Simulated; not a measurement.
# Spin waves in KCrF₃

KCrF₃ in the tetragonal space group P4/mmm; a = 4.094 Å and c = 4.601 Å. Magnons computed with PBEsol with a Hubbard term (U − J = 3.5 eV on Cr, a chosen value on which the result depends), from exchange couplings between the atomic moments.

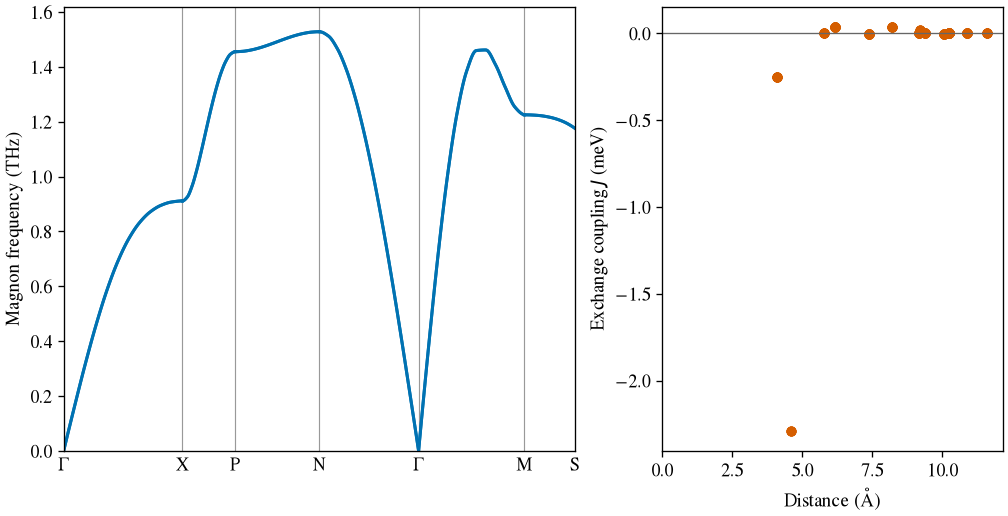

The order computed is antiferromagnetic, with moments of 3.15 μB on Cr. It is the lowest of the few orders that were tried for this material, which needn't be the order found in nature. Two branches, one for each magnetic atom of the cell and coinciding, reach up to 1.53 THz, at N. From Γ towards X the energy starts out roughly in proportion to the wavevector, as it should in an antiferromagnet. The right-hand panel shows the strongest couplings. The largest, −2.3 meV between Cr atoms 4.60 Å apart, favours antiparallel moments. Energies are minus the sum of J e·e′ over all pairs, each counted twice, with unit vectors e. The energy of a magnon is set by couplings divided by the moment that turns. Here that is 4.0 μB an atom, more than the 3.2 μB inside the region counted as the atom: part of the spin density lies outside it. The path runs in the Brillouin zone of the magnetic cell, which is smaller than that of the crystal. The calculation knows no magnetic anisotropy, which would open a small gap at Γ.

Whether KCrF₃ takes this structure at room conditions isn't tested here.

Measured cost: 11 min on 4 threads of Arm Neoverse V1, shared host (SCF, exchange couplings and bands, from a saved state, PBEsol+U, spin-polarised, KCrF3, 10 atoms, k-mesh 7×7×7, cutoff 420 eV). The earlier runs whose files it reads are not counted.
